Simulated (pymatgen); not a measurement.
# Neutron powder lines of NbAs₂

NbAs₂ is monoclinic, space group C2/m (No. 12). This is a computed pattern, not a measured one: kinematic neutron intensities for neutrons of 2.41 Å from 0° to 85°, with the atoms at rest, nuclear scattering alone. Only the 25 strongest lines are included.

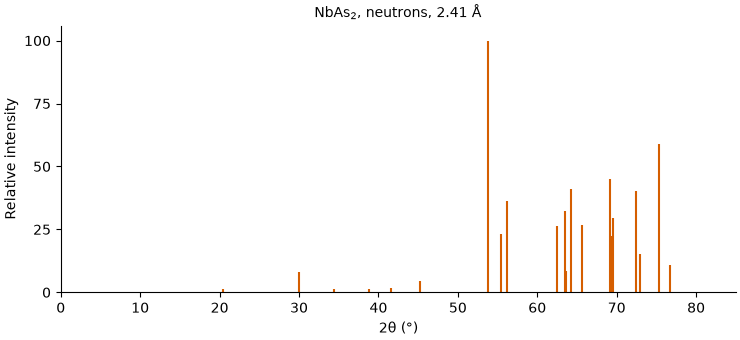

**What d belongs to the highest line, at 2θ = 53.83°?** d = λ / (2 sin θ) = 2.4100 / (2 × sin 26.915°) = 2.662 Å; the planes are (111).

**Where would the line at 62.47° stand with neutrons of 1.8 Å?** The spacing stays at 2.324 Å, so sin θ = 1.8 / (2 × 2.324) = 0.3873 and 2θ = 45.6°.

Measured cost: 1.1 s on 1 thread of Arm Neoverse V2, shared host (pymatgen, neutron powder pattern, NbAs2).
